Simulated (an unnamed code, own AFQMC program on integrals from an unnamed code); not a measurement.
# CH₂Si (singlet): AFQMC on the coupled-cluster ladder at distance Si1–C2 = 4.800 Å, cc-pVDZ, part 2 of 2

unnamed code, Gaussian basis, and an in-house AFQMC program on its integrals; all values are calculated; cc-pVDZ, frozen cores.

## 10. CCSDT(Q) on UHF

in.yaml reads:

```yaml
crystal:
  periodic: [false, false, false]
  atoms:
    - {symbol: Si, position_ang: [0.000000, 0.000000, 1.332542]}
    - {symbol: C, position_ang: [0.000000, 0.000000, -3.467458]}
    - {symbol: H, position_ang: [0.000000, 1.271280, 2.094122]}
    - {symbol: H, position_ang: [0.000000, -1.271280, 2.094122]}
basis:
  gaussian: {orbitals: cc-pVDZ}
magnetization: {spin_polarized: true, initial_magnetization: 0}
correlation: {method: ccsdt_q, electrons: outside_noble_gas}
```

Command:

```sh
$ dft run in.yaml --threads 1 --pin off --events-out ev --progress --plain --max-ram 1382MiB
```

The program printed:

```text
Functional definition: HF
  name "HF"
  cite "Fock, Z. Phys. 61, 126 (1930) doi:10.1007/BF01340294"
  parent pbe
  exchange = exact_x
  correlation = 0
744 factors; integrals over basis functions are off by at most 1.6e-7 eV
mean field evaluation 1: about -8884.1025 eV, gradient 2.3e1 eV
mean field evaluation 2: about -8884.1049 eV, gradient 2.3e1 eV
mean field evaluation 4: about -8751.3652 eV, gradient 9.5e1 eV
mean field evaluation 8: about -8884.3190 eV, gradient 4.0e1 eV
mean field evaluation 16: about -8914.4222 eV, gradient 6.4e-4 eV
mean field evaluation 32: about -8915.7408 eV, gradient 4.2e0 eV
mean field evaluation 64: about -8916.5423 eV, gradient 2.5e-2 eV
mean field evaluation 96: about -8917.1226 eV, gradient 2.9e-3 eV
mean field evaluation 128: about -8914.3027 eV, gradient 2.5e0 eV
mean field evaluation 160: about -8917.1170 eV, gradient 2.9e-6 eV
mean field evaluation 192: about -8917.1227 eV, gradient 7.5e-2 eV
mean field evaluation 224: about -8917.1244 eV, gradient 3.9e-3 eV
mean field evaluation 256: about -8917.1203 eV, gradient 5.0e-1 eV
mean field evaluation 288: about -8917.1148 eV, gradient 5.7e-4 eV
mean field evaluation 320: about -8913.8860 eV, gradient 7.1e-1 eV
mean field evaluation 352: about -8917.1170 eV, gradient 1.1e-5 eV
mean field evaluation 384: about -8917.1226 eV, gradient 1.5e-4 eV
mean field evaluation 416: about -8916.2289 eV, gradient 4.9e-4 eV
mean field evaluation 448: about -8915.6949 eV, gradient 6.1e-3 eV
mean field evaluation 480: about -8916.5267 eV, gradient 1.1e-3 eV
mean field evaluation 512: about -8915.1517 eV, gradient 5.9e0 eV
mean field evaluation 544: about -8915.3855 eV, gradient 4.2e0 eV
mean field evaluation 576: about -8915.3127 eV, gradient 4.6e0 eV
mean field evaluation 608: about -8914.6641 eV, gradient 3.9e0 eV
mean field evaluation 640: about -8914.4197 eV, gradient 1.4e-3 eV
mean field evaluation 672: about -8914.7009 eV, gradient 3.6e-4 eV
mean field evaluation 704: about -8913.8877 eV, gradient 2.4e-3 eV
mean field evaluation 736: about -8917.1170 eV, gradient 1.5e-2 eV
mean field evaluation 768: about -8916.2289 eV, gradient 6.0e-4 eV
mean field evaluation 800: about -8915.6921 eV, gradient 2.8e-1 eV
mean field evaluation 832: about -8915.6986 eV, gradient 9.4e-2 eV
mean field evaluation 864: about -8913.8871 eV, gradient 2.7e-1 eV
mean field evaluation 896: about -8912.2140 eV, gradient 8.7e-2 eV
mean field evaluation 928: about -8911.8695 eV, gradient 3.3e-3 eV
mean field evaluation 960: about -8917.1163 eV, gradient 1.2e-1 eV
mean field evaluation 992: about -8916.1876 eV, gradient 8.0e-3 eV
mean field evaluation 1024: about -8915.6947 eV, gradient 6.9e-4 eV
mean field evaluation 1056: about -8915.6709 eV, gradient 1.4e0 eV
mean field evaluation 1088: about -8914.4197 eV, gradient 5.0e-2 eV
mean field evaluation 1120: about -8917.1226 eV, gradient 1.3e-6 eV
mean field evaluation 1152: about -8917.1170 eV, gradient 2.2e-4 eV
mean field evaluation 1184: about -8916.1876 eV, gradient 4.5e-4 eV
mean field evaluation 1216: about -8916.5265 eV, gradient 1.5e-1 eV
mean field evaluation 1248: about -8916.5318 eV, gradient 9.7e-2 eV
mean field evaluation 1280: about -8916.5264 eV, gradient 1.4e-3 eV
mean field evaluation 1312: about -8916.5272 eV, gradient 4.6e-3 eV
mean field evaluation 1344: about -8916.5466 eV, gradient 2.6e-2 eV
mean field evaluation 1376: about -8915.6935 eV, gradient 2.0e-1 eV
mean field evaluation 1408: about -8915.6936 eV, gradient 9.3e-2 eV
mean field evaluation 1440: about -8915.6946 eV, gradient 7.1e-2 eV
mean field evaluation 1472: about -8915.6916 eV, gradient 2.3e-2 eV
mean field evaluation 1504: about -8915.1148 eV, gradient 6.1e0 eV
mean field evaluation 1536: about -8914.7009 eV, gradient 8.5e-3 eV
mean field evaluation 1568: about -8913.8881 eV, gradient 9.1e-2 eV
mean field evaluation 1600: about -8916.7464 eV, gradient 5.2e0 eV
mean field evaluation 1632: about -8916.1824 eV, gradient 3.5e-1 eV
mean field evaluation 1664: about -8915.6986 eV, gradient 2.7e-2 eV
mean field -8917.12437152 eV, -327.6982764095 hartree, gradient 4.2e-11 eV, S^2 2.010481; 38 other end points of the search recorded, 0 dependent functions left out
determinant -8917.12437152 eV, -327.6982764095 hartree, with singles and doubles -8921.67904828 eV, -327.8656576930 hartree
determinant -8917.12256808 eV, -327.6982101340 hartree, with singles and doubles -8921.67736644 eV, -327.8655958867 hartree
determinant -8917.11702557 eV, -327.6980064505 hartree, with singles and doubles -8921.67222932 eV, -327.8654071009 hartree
determinant -8916.54676221 eV, -327.6770496589 hartree, with singles and doubles -8921.43383829 eV, -327.8566463920 hartree
determinant -8916.52669921 eV, -327.6763123573 hartree, with singles and doubles -8921.42420289 eV, -327.8562922976 hartree
determinant -8916.22890822 eV, -327.6653687402 hartree, with singles and doubles -8921.45301924 eV, -327.8573512788 hartree
determinant -8916.18758875 eV, -327.6638502775 hartree, with singles and doubles -8921.43925067 eV, -327.8568452934 hartree
determinant -8916.18627924 eV, -327.6638021538 hartree, with singles and doubles -8921.43829393 eV, -327.8568101338 hartree
determinant -8915.70051981 eV, -327.6459508242 hartree, with singles and doubles -8920.77770841 eV, -327.8325340636 hartree
determinant -8915.69886389 eV, -327.6458899701 hartree, with singles and doubles -8920.77622704 eV, -327.8324796245 hartree
determinant -8915.69491742 eV, -327.6457449401 hartree, with singles and doubles -8920.77247943 eV, -327.8323419021 hartree
determinant -8915.69473066 eV, -327.6457380767 hartree, with singles and doubles -8920.77278511 eV, -327.8323531359 hartree
determinant -8915.69346878 eV, -327.6456917035 hartree, with singles and doubles -8920.77538584 eV, -327.8324487110 hartree
determinant -8915.69164317 eV, -327.6456246137 hartree, with singles and doubles -8920.77387769 eV, -327.8323932875 hartree
determinant -8914.73860994 eV, -327.6106012883 hartree, with singles and doubles -8920.26315320 eV, -327.8136245087 hartree
determinant -8914.73787553 eV, -327.6105742995 hartree, with singles and doubles -8920.26500086 eV, -327.8136924088 hartree
determinant -8914.70087546 eV, -327.6092145720 hartree, with singles and doubles -8920.21478443 eV, -327.8118469890 hartree
determinant -8914.41970258 eV, -327.5988816592 hartree, with singles and doubles -8920.28262705 eV, -327.8143401595 hartree
determinant -8914.33789664 eV, -327.5958753462 hartree, with singles and doubles -8920.23988727 eV, -327.8127695015 hartree
determinant -8913.89247986 eV, -327.5795065814 hartree, with singles and doubles -8919.60058549 eV, -327.7892755942 hartree
determinant -8913.88774878 eV, -327.5793327177 hartree, with singles and doubles -8919.59481120 eV, -327.7890633929 hartree
determinant -8913.88383930 eV, -327.5791890467 hartree, with singles and doubles -8919.59199849 eV, -327.7889600279 hartree
determinant -8917.12437152 eV, -327.6982764095 hartree, with singles and doubles -8921.67904234 eV, -327.8656574748 hartree
determinant -8917.12256808 eV, -327.6982101340 hartree, with singles and doubles -8921.67736252 eV, -327.8655957424 hartree
determinant -8917.11702557 eV, -327.6980064505 hartree, with singles and doubles -8921.67227789 eV, -327.8654088856 hartree
determinant -8916.54676221 eV, -327.6770496589 hartree, with singles and doubles -8921.57452769 eV, -327.8618166322 hartree
determinant -8916.52669921 eV, -327.6763123573 hartree, with singles and doubles -8921.54150748 eV, -327.8606031619 hartree
determinant -8916.22890822 eV, -327.6653687402 hartree, with singles and doubles -8921.59058502 eV, -327.8624067283 hartree
determinant -8916.18758875 eV, -327.6638502775 hartree, with singles and doubles -8921.55868788 eV, -327.8612345298 hartree
determinant -8916.18627924 eV, -327.6638021538 hartree, with singles and doubles -8921.55776118 eV, -327.8612004741 hartree
determinant -8914.42218798 eV, -327.5989729960 hartree, with singles and doubles -8920.28426359 eV, -327.8144003010 hartree
6 core orbitals not correlated: weight in the atoms' cores, before any rotation towards them, 1.000 or more for the frozen orbitals, at most 0.000 for the correlated occupied ones
reference -8917.12437152 eV, -327.6982764095 hartree; 5, 5 occupied and 31, 31 virtual orbitals, 744 factors
second order -3.38245668 eV of doubles, -0.00000000 eV of singles
cycle   1  -4.18628216 eV  change   -8.0e-1 eV  update   7.2e-2
cycle   2  -4.61375611 eV  change   -4.3e-1 eV  update   3.2e-2
cycle   3  -4.65262163 eV  change   -3.9e-2 eV  update   9.6e-3
cycle   4  -4.65661948 eV  change   -4.0e-3 eV  update   3.0e-3
cycle   5  -4.65453429 eV  change    2.1e-3 eV  update   1.3e-3
cycle   6  -4.65456919 eV  change   -3.5e-5 eV  update   4.7e-4
cycle   7  -4.65498134 eV  change   -4.1e-4 eV  update   2.1e-4
cycle   8  -4.65505167 eV  change   -7.0e-5 eV  update   1.3e-4
cycle   9  -4.65499688 eV  change    5.5e-5 eV  update   1.2e-4
cycle  10  -4.65495754 eV  change    3.9e-5 eV  update   1.1e-4
cycle  11  -4.65496289 eV  change   -5.4e-6 eV  update   1.0e-4
cycle  12  -4.65498924 eV  change   -2.6e-5 eV  update   9.3e-5
cycle  13  -4.65502656 eV  change   -3.7e-5 eV  update   8.5e-5
cycle  14  -4.65502210 eV  change    4.5e-6 eV  update   8.2e-5
cycle  15  -4.65500510 eV  change    1.7e-5 eV  update   8.0e-5
cycle  16  -4.65498087 eV  change    2.4e-5 eV  update   7.9e-5
cycle  17  -4.65496710 eV  change    1.4e-5 eV  update   7.8e-5
cycle  18  -4.65498649 eV  change   -1.9e-5 eV  update   7.9e-5
cycle  19  -4.65502365 eV  change   -3.7e-5 eV  update   9.5e-5
cycle  20  -4.65504948 eV  change   -2.6e-5 eV  update   1.5e-4
cycle  21  -4.65504800 eV  change    1.5e-6 eV  update   3.4e-4
cycle  22  -4.65503005 eV  change    1.8e-5 eV  update   4.6e-4
cycle  23  -4.65501515 eV  change    1.5e-5 eV  update   4.6e-4
cycle  24  -4.65500855 eV  change    6.6e-6 eV  update   4.8e-4
cycle  25  -4.65502144 eV  change   -1.3e-5 eV  update   1.8e-4
cycle  26  -4.65503571 eV  change   -1.4e-5 eV  update   7.3e-5
cycle  27  -4.65504393 eV  change   -8.2e-6 eV  update   8.2e-5
cycle  28  -4.65504348 eV  change    4.4e-7 eV  update   8.8e-5
cycle  29  -4.65503817 eV  change    5.3e-6 eV  update   1.1e-4
cycle  30  -4.65503333 eV  change    4.8e-6 eV  update   8.9e-5
cycle  31  -4.65503029 eV  change    3.0e-6 eV  update   1.2e-4
cycle  32  -4.65503009 eV  change    2.0e-7 eV  update   1.9e-4
cycle  33  -4.65503219 eV  change   -2.1e-6 eV  update   1.6e-4
cycle  34  -4.65503607 eV  change   -3.9e-6 eV  update   9.6e-5
cycle  35  -4.65504101 eV  change   -4.9e-6 eV  update   7.5e-5
cycle  36  -4.65504424 eV  change   -3.2e-6 eV  update   6.4e-5
cycle  37  -4.65504402 eV  change    2.3e-7 eV  update   5.8e-5
cycle  38  -4.65504050 eV  change    3.5e-6 eV  update   6.1e-5
cycle  39  -4.65503541 eV  change    5.1e-6 eV  update   5.3e-5
cycle  40  -4.65503209 eV  change    3.3e-6 eV  update   6.3e-5
cycle  41  -4.65503320 eV  change   -1.1e-6 eV  update   5.5e-5
cycle  42  -4.65503845 eV  change   -5.3e-6 eV  update   8.6e-5
cycle  43  -4.65504539 eV  change   -6.9e-6 eV  update   1.2e-4
cycle  44  -4.65505158 eV  change   -6.2e-6 eV  update   1.2e-4
cycle  45  -4.65505170 eV  change   -1.2e-7 eV  update   6.5e-5
cycle  46  -4.65504637 eV  change    5.3e-6 eV  update   8.2e-5
cycle  47  -4.65503808 eV  change    8.3e-6 eV  update   7.6e-5
cycle  48  -4.65503260 eV  change    5.5e-6 eV  update   5.6e-5
cycle  49  -4.65503323 eV  change   -6.3e-7 eV  update   7.7e-5
cycle  50  -4.65503947 eV  change   -6.2e-6 eV  update   7.4e-5
cycle   1  -4.65504849 eV  update   7.4e-5
cycle   2  -4.65504799 eV  change    5.1e-7 eV  update   8.1e-5
cycle   3  -4.65504597 eV  change    2.0e-6 eV  update   4.5e-5
cycle   4  -4.65504572 eV  change    2.6e-7 eV  update   4.7e-5
cycle   5  -4.65504976 eV  change   -4.0e-6 eV  update   2.0e-5
cycle   6  -4.65505173 eV  change   -2.0e-6 eV  update   1.6e-5
cycle   7  -4.65504828 eV  change    3.5e-6 eV  update   1.3e-5
cycle   8  -4.65504575 eV  change    2.5e-6 eV  update   1.9e-5
cycle   9  -4.65504421 eV  change    1.5e-6 eV  update   2.3e-5
cycle  10  -4.65504726 eV  change   -3.0e-6 eV  update   7.8e-5
cycle  11  -4.65505009 eV  change   -2.8e-6 eV  update   1.1e-4
cycle  12  -4.65505447 eV  change   -4.4e-6 eV  update   8.0e-5
cycle  13  -4.65505635 eV  change   -1.9e-6 eV  update   7.6e-5
cycle  14  -4.65505402 eV  change    2.3e-6 eV  update   2.0e-5
cycle  15  -4.65505127 eV  change    2.7e-6 eV  update   5.1e-5
cycle  16  -4.65505082 eV  change    4.6e-7 eV  update   2.2e-5
cycle  17  -4.65505137 eV  change   -5.6e-7 eV  update   1.6e-5
cycle  18  -4.65505337 eV  change   -2.0e-6 eV  update   2.4e-5
cycle  19  -4.65505423 eV  change   -8.6e-7 eV  update   1.4e-5
cycle  20  -4.65505455 eV  change   -3.2e-7 eV  update   1.2e-5
cycle  21  -4.65505338 eV  change    1.2e-6 eV  update   1.1e-5
cycle  22  -4.65505177 eV  change    1.6e-6 eV  update   2.1e-5
cycle  23  -4.65505087 eV  change    9.0e-7 eV  update   3.6e-5
cycle  24  -4.65505134 eV  change   -4.7e-7 eV  update   5.0e-5
cycle  25  -4.65505378 eV  change   -2.4e-6 eV  update   2.9e-5
cycle  26  -4.65505553 eV  change   -1.8e-6 eV  update   4.0e-5
cycle  27  -4.65505615 eV  change   -6.2e-7 eV  update   2.7e-5
cycle  28  -4.65505636 eV  change   -2.1e-7 eV  update   1.7e-5
cycle  29  -4.65505585 eV  change    5.1e-7 eV  update   3.3e-5
cycle  30  -4.65505521 eV  change    6.3e-7 eV  update   1.6e-5
cycle  31  -4.65505462 eV  change    5.9e-7 eV  update   8.3e-6
cycle  32  -4.65505442 eV  change    2.1e-7 eV  update   2.4e-5
cycle  33  -4.65505457 eV  change   -1.5e-7 eV  update   9.6e-6
cycle  34  -4.65505507 eV  change   -5.0e-7 eV  update   1.8e-5
cycle  35  -4.65505623 eV  change   -1.2e-6 eV  update   2.8e-5
cycle  36  -4.65505729 eV  change   -1.1e-6 eV  update   2.4e-5
cycle  37  -4.65505826 eV  change   -9.7e-7 eV  update   3.4e-5
cycle  38  -4.65505850 eV  change   -2.3e-7 eV  update   1.9e-5
cycle  39  -4.65505818 eV  change    3.2e-7 eV  update   2.4e-5
cycle  40  -4.65505772 eV  change    4.6e-7 eV  update   1.3e-5
cycle  41  -4.65505715 eV  change    5.7e-7 eV  update   7.7e-6
cycle  42  -4.65505700 eV  change    1.5e-7 eV  update   1.1e-5
cycle  43  -4.65505721 eV  change   -2.2e-7 eV  update   4.5e-6
cycle  44  -4.65505757 eV  change   -3.5e-7 eV  update   4.2e-6
cycle  45  -4.65505799 eV  change   -4.2e-7 eV  update   7.2e-6
cycle  46  -4.65505821 eV  change   -2.2e-7 eV  update   6.2e-6
cycle  47  -4.65505821 eV  change    7.5e-9 eV  update   7.6e-6
cycle  48  -4.65505801 eV  change    2.0e-7 eV  update   4.3e-6
cycle  49  -4.65505763 eV  change    3.8e-7 eV  update   6.7e-6
cycle  50  -4.65505730 eV  change    3.3e-7 eV  update   8.9e-6
cycle  51  -4.65505706 eV  change    2.5e-7 eV  update   4.6e-6
cycle  52  -4.65505717 eV  change   -1.1e-7 eV  update   7.3e-6
cycle  53  -4.65505757 eV  change   -4.0e-7 eV  update   7.8e-6
cycle  54  -4.65505785 eV  change   -2.8e-7 eV  update   3.8e-6
cycle  55  -4.65505799 eV  change   -1.4e-7 eV  update   4.0e-6
cycle  56  -4.65505798 eV  change    1.3e-8 eV  update   2.9e-6
cycle  57  -4.65505789 eV  change    8.9e-8 eV  update   2.6e-6
cycle  58  -4.65505780 eV  change    9.4e-8 eV  update   1.7e-6
cycle  59  -4.65505771 eV  change    9.2e-8 eV  update   2.3e-6
cycle  60  -4.65505766 eV  change    4.5e-8 eV  update   3.4e-6
cycle  61  -4.65505768 eV  change   -2.4e-8 eV  update   1.7e-6
cycle  62  -4.65505775 eV  change   -6.4e-8 eV  update   2.5e-6
cycle  63  -4.65505784 eV  change   -8.8e-8 eV  update   2.9e-6
cycle  64  -4.65505787 eV  change   -3.5e-8 eV  update   1.7e-6
cycle  65  -4.65505788 eV  change   -3.4e-9 eV  update   2.0e-6
cycle  66  -4.65505785 eV  change    3.0e-8 eV  update   1.5e-6
cycle  67  -4.65505780 eV  change    4.1e-8 eV  update   1.5e-6
cycle  68  -4.65505778 eV  change    2.8e-8 eV  update   1.4e-6
cycle  69  -4.65505775 eV  change    2.4e-8 eV  update   1.5e-6
cycle  70  -4.65505774 eV  change    1.6e-8 eV  update   2.2e-6
cycle  71  -4.65505773 eV  change    3.6e-9 eV  update   1.2e-6
perturbative correction -0.00158986 eV, -0.0000584261 hartree
Total energy: -8921.78101911 eV, -327.8694050521 hartree
```

It took 91 s on 1 thread of Arm Neoverse V1, shared host; peak memory 0.32 GiB.

From the report: ⟨S²⟩ of the determinant 2.010 (pure singlet: 0.00); correlation -4.6566 eV; T1 0.013; largest double amplitude 0.13. The determinant is far from a pure spin state, so its energy mixes those of several spin states (harmless only where they are near-degenerate, as at dissociation).

## 11. Phaseless AFQMC, CISD trial on UHF

It reads the integrals that the CCSD(T) run on this determinant wrote.

Command:

```sh
$ afqmc ham --method phaseless --trial cisd --walkers 60 --populations 1 --least-time 40 --time-step 0.005 --steps-per-block 50 --equilibration-blocks 40 --max-blocks 300 --target-error 0.00076 --factor-cut 1e-05 --start spin_pure --seed 6851 --release-times 0.24,0.51,0.99,1.62,2.4 --release-step 0.03 --release-every 4 --taylor-order 6
```

The program printed:

```text
orbitals 36  electrons 5 5  factors 233 of 404
reference energy -327.69827508 Eh
CCSD correlation -0.16738129 Eh in 16 cycles, weight of the determinant in the CISD state 0.8978
energy of the start -327.864553 Eh
 block  time / (1/Eh)  mean weight  energy / Eh
     1     0.250  1.0002  -327.862914
     2     0.500  0.9996  -327.863510
     3     0.750  1.0013  -327.865521
     4     1.000  1.0003  -327.865688
     5     1.250  0.9995  -327.866314
     6     1.500  1.0004  -327.865807
     7     1.750  0.9989  -327.867800
     8     2.000  1.0008  -327.868391
     9     2.250  1.0001  -327.869623
    10     2.500  1.0010  -327.868198
    11     2.750  0.9995  -327.868380
    16     4.000  1.0006  -327.867996
    21     5.250  1.0011  -327.870190
    26     6.500  1.0018  -327.866840
    31     7.750  1.0001  -327.874344
    36     9.000  1.0012  -327.869297
    41    10.250  0.9989  -327.867305
    46    11.500  0.9996  -327.868219
    51    12.750  1.0002  -327.867120
    56    14.000  1.0001  -327.867370
    61    15.250  1.0003  -327.867578
    66    16.500  0.9993  -327.866838
    71    17.750  0.9998  -327.869041
    76    19.000  1.0000  -327.870589
    81    20.250  1.0004  -327.869221
    86    21.500  1.0009  -327.867247
    91    22.750  1.0003  -327.870520
    96    24.000  0.9998  -327.870293
   101    25.250  0.9990  -327.868521
   106    26.500  1.0001  -327.870809
   111    27.750  1.0024  -327.869388
   116    29.000  1.0026  -327.872937
   121    30.250  0.9981  -327.869192
   126    31.500  1.0014  -327.869716
   131    32.750  1.0014  -327.870487
   136    34.000  1.0010  -327.865102
   141    35.250  1.0014  -327.866809
   146    36.500  1.0003  -327.868008
   151    37.750  0.9996  -327.868300
   156    39.000  0.9996  -327.866723
   161    40.250  0.9989  -327.868762
   166    41.500  0.9996  -327.867978
   171    42.750  1.0011  -327.868213
   176    44.000  1.0001  -327.871473
   181    45.250  1.0011  -327.869647
   186    46.500  1.0004  -327.869031
   191    47.750  0.9986  -327.864170
   196    49.000  1.0010  -327.870042
blocks merged  error / Eh  count
     1  0.000141  160
     2  0.000184  80
     4  0.000221  40
     8  0.000264  20
    16  0.000335  10
released: time / (1/Eh)  energy / Eh  error  mean overlap
  0.24  -327.869009  0.000197  0.9989
  0.51  -327.869403  0.000241  0.9959
  0.99  -327.869562  0.000334  1.0009
  1.62  -327.869693  0.000301  0.9821
  2.40  -327.869897  0.000412  0.9590
energy -327.868688 +/- 0.000264 Eh
```

Energy -8921.7615 ± 0.0072 eV. Caveats: constraint bias not in the error. The error still grows with block length (0.0060 to 0.0091 eV), so the bar may be too small.

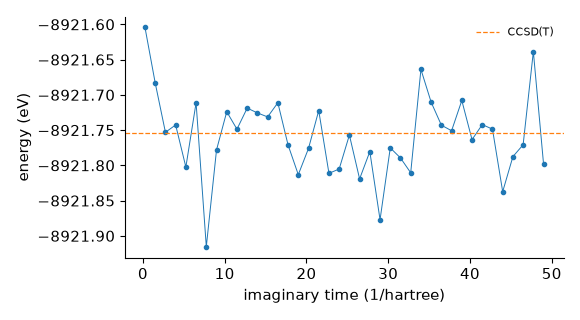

Block energies along the walk.

## 12. All levels side by side

On the UHF determinant, counted from CCSDT(Q) (a yardstick, not exact):

| level | energy (eV) | from CCSDT(Q) (kcal/mol) | statistical error (kcal/mol) |
| --- | --- | --- | --- |
| HF | -8917.1243 | +107.39 |  |
| MP2 | -8920.5068 | +29.38 |  |
| CCSD | -8921.6790 | +2.35 |  |
| CCSD(T) | -8921.7547 | +0.61 |  |
| CCSDT(Q) | -8921.7810 | 0.00 |  |
| Phaseless AFQMC, CISD trial, step 0.005, 60 walkers | -8921.7615 | +0.45 | 0.17 |

The functionals' totals stand on their own zeros and serve differences with other points: PBE -8931.082 eV; r2SCAN -8935.643 eV; PBE0 -8932.233 eV; B3LYP -8937.630 eV; wB97M-V -8935.533 eV; B2PLYP -8932.455 eV.

## 13. What came out

This closing draws on all 2 parts.

```
                                        quantity                  value
                    CCSD(T) on UHF from CCSDT(Q)         +0.61 kcal/mol
Phaseless AFQMC, CISD trial on UHF from CCSDT(Q)  +0.45 ± 0.17 kcal/mol
```

On UHF the phaseless walk with the CISD trial lies +0.45 kcal/mol from CCSDT(Q), within three error bars. Error bars are statistical and leave out the constraint, the time step and what remains of the start.
